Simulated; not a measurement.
# RbHg: what a guessed cell relaxes into

Aim: relax a trial structure of RbHg and see where it ends.

Computed with an electronic-structure code (DFT PBE, scalar-relativistic, plane waves, PAW, unless a step's input says otherwise).

## 1. The system as given

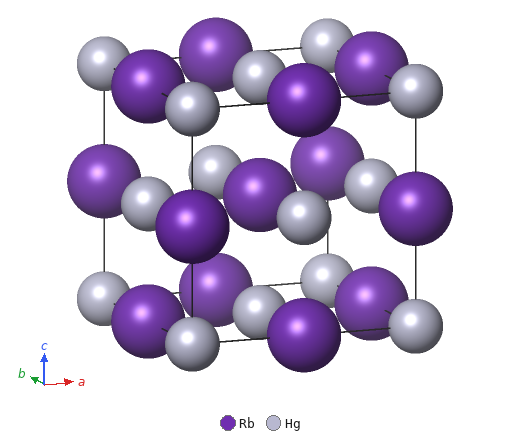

Start, viewed slightly off an axis; rubidium purple, mercury light grey. Atoms on the faces are drawn again on the opposite ones. The cell drawn here is the conventional one.

Structure file:

```cif
data_structure
_symmetry_space_group_name_H-M 'P 1'
_symmetry_Int_Tables_number 1
_cell_length_a 4.6115
_cell_length_b 4.6115
_cell_length_c 4.6115
_cell_angle_alpha 60.000
_cell_angle_beta 60.000
_cell_angle_gamma 60.000
_cell_volume 69.34
loop_
_atom_site_label
_atom_site_type_symbol
_atom_site_fract_x
_atom_site_fract_y
_atom_site_fract_z
_atom_site_occupancy
Rb1 Rb 0.50000 0.50000 0.50000 1
Hg1 Hg 0.00000 0.00000 0.00000 1
```

A structure generator made this guess: species swapped into a database cell of GdAs (Fm-3m, No. 225), with Rb on the Gd sites and Hg on the As sites. Lengths come from tabulated atomic sizes and are only a guess.

## 2. A first look at the guess

input.yaml reads:

```yaml
crystal:
  lattice:
    - [0.0, 3.26080133, 3.26080133]
    - [3.26080133, 0.0, 3.26080133]
    - [3.26080133, 3.26080133, 0.0]
  atoms:
    - { symbol: Rb, position: [0.5, 0.5, 0.5] }
    - { symbol: Hg, position: [0.0, 0.0, 0.0] }
basis:
  ecutwfc: 420
kpoints:
  mp_grid: { grid: [4, 4, 4] }
hamiltonian:
  xc: pbe
scf:
  occupations: { method: gaussian, width: 0.1 }
  lower_state_search: "off"
output:
  forces: true
  stress: true
  eigenvalues: true
```

Started as:

```console
dft run input.yaml --threads 1 --pin off --max-ram 2560MiB --backend cpu --events-out ev --progress --plain --runs-dir out
```

The log of the run, cut to the lines that bear on the results:

```text
[...]
SCF converged after 6 iterations
Free energy (F): -17080.531668 eV
[...]
E sigma→0 (E₀):  -17080.520322 eV
Entropy (-TS):   -0.022691 eV (-11.346 meV/atom)
Fermi energy:    8.596440 eV
[...]
--- Forces (eV/Å), atoms counted from 1 ---
  atom   1  Rb    -0.00000000     0.00000000     0.00000000
  atom   2  Hg    -0.00000000     0.00000000     0.00000000
[...]
--- Stress (GPa, compression-positive) ---
        6.887157       0.000000       0.000000
       -0.000000       6.887157       0.000000
       -0.000000       0.000000       6.887157
  P = ⅓ Tr σ = 6.8872 GPa (68.872 kbar)
--- Band table (eV; the first three rows and the last of 8) ---
  k-point 0: bands = ["-106.9679", "-55.4062", "-55.4062", "-55.4062", "-19.1586", "-3.2539", "-3.2539", "-3.2539", "1.0329", "1.0329", "1.0865", "1.0865", "1.0865", "2.6159", "13.1745", "13.1745", "13.1745", "13.3679", "13.3679"]
[...]
```

Run time: 1.8 s. Hardware: 1 thread of Arm Neoverse N1, shared host; peak memory 0.29 GiB.

The probe gives pressure 6.9 GPa, largest force 0.00 eV/Å, gap on this mesh none (metal). A guess like this is first relaxed loosely on the coarse mesh.

[end of part 1 of 3]
